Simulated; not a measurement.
# O₂: crystal structure

O₂, monoclinic, space group P2/c (No. 13), with a = 3.978 Å, b = 3.910 Å, c = 2.944 Å and β = 111.1°. This is the relaxed structure, by LDA.

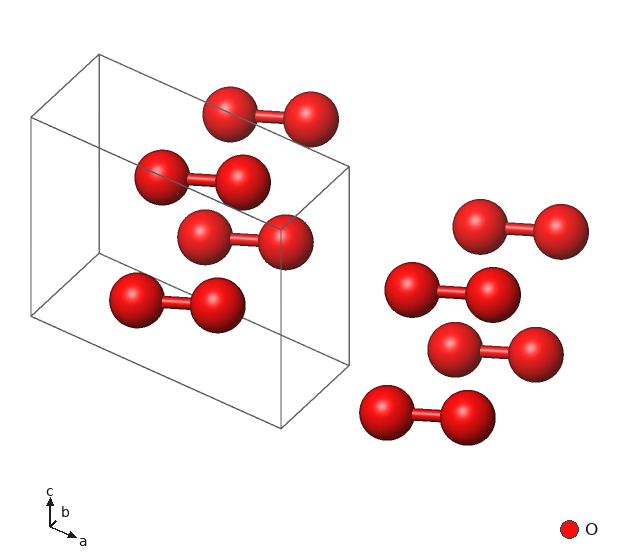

Thin lines mark the conventional cell.

Each O has one O neighbour, 1.20 Å away. The bonds drawn end within small groups of atoms, which aren't bound to one another.

The conventional cell holds 4 formula units in 42.7 Å³, which makes a density of 2.49 g/cm³. The structure is taken as given: this run doesn't tell whether it is the form that the compound takes at room conditions.

Run time: 54 s on 2 threads of Arm Neoverse V2, shared host (cell relaxation, LDA, O, 4 atoms, k-mesh 8×8×10, cutoff 420 eV).
